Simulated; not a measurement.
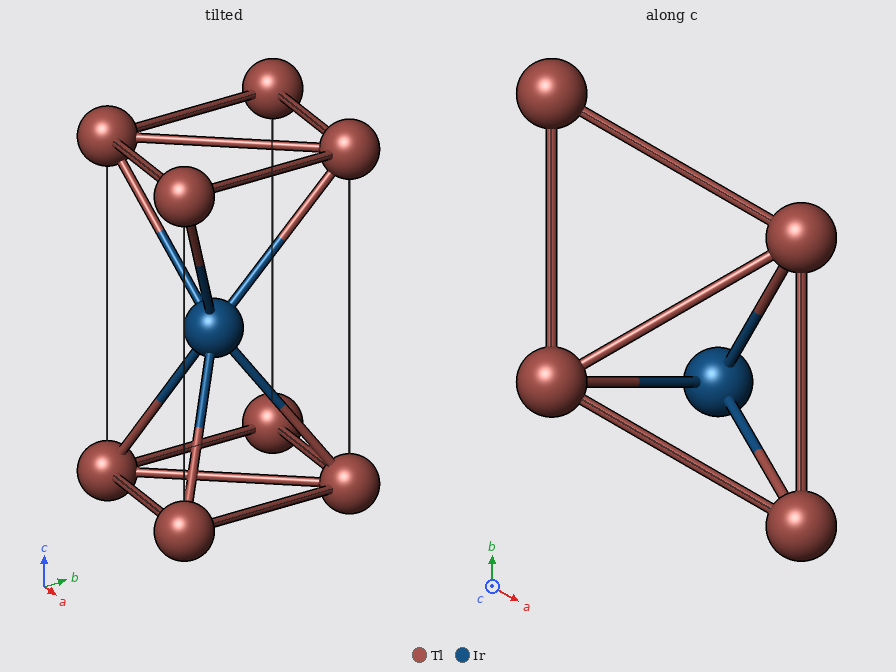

The crystal in a ball-and-stick representation, seen slightly off an axis and along the c axis. The frame is the conventional unit cell; atoms at its boundary are shown with their periodic copies. Cell: a = 3.15 Å, b = 3.15 Å, c = 4.40 Å, α = 90.00°, β = 90.00°, γ = 120.00°.

The starting point was a structure type filled with these elements by a generator (whether the compound takes this form wasn't checked). Earlier steps of the study, as a rule a relaxation of our own, may have changed the cell and positions, so they can lie some per cent off the listed ones. An electronic-structure calculation with the program was run on it.

What structure is drawn here?

Answer. Chemical formula TlIr. The space group is P-6m2 (No. 187); the lattice is primitive hexagonal. One cell contains 1 Tl, 1 Ir, 2 atoms in all. Tl sits among six Tl and six Ir in a distorted anticuboctahedral arrangement (about 3.1 Å to Tl, 2.9 Å to Ir). About every Ir there are six Tl and six Ir in a distorted anticuboctahedral arrangement (about 2.9 Å to Tl, 3.1 Å to Ir). The bonds build a three-dimensional framework.

Electronic-structure method: DFT PBE, scalar-relativistic, plane waves, PAW. Parameters: a kinetic-energy cutoff of 420 eV, a 24×24×12 k-point mesh, Gaussian smearing of 0.1 eV, no spin polarisation.

What does the calculation say: metal or gapped?

Answer. A metal: bands cross the Fermi level.

How are the electrons shared out in a Bader analysis?

Answer. Tl +0.35 e; Ir -0.35 e.

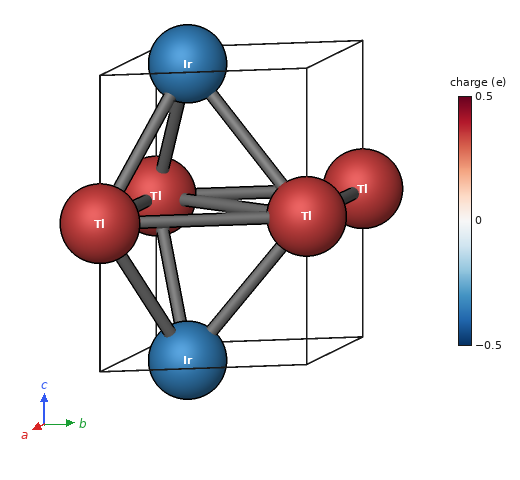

The atoms coloured by those charges. The run's cell of 2 atoms is drawn, so axes and origin can differ from the first picture.

Does the calculation find this structure at rest?

Answer. Yes. All forces vanish to within 0.01 eV/Å. The pressure is 0.0 GPa, close to zero.

The PBE single point behind this (2 atoms in its input) took 95 s on one thread of Intel Xeon Platinum 8259CL (Skylake/Cascade Lake), with a peak memory of 0.69 GiB. The command was `dft run input.yaml --threads 1 --pin off --max-ram 2560MiB --backend cpu --events-out ev --progress --plain --runs-dir out`. The host was shared with other jobs. The program was a development build.
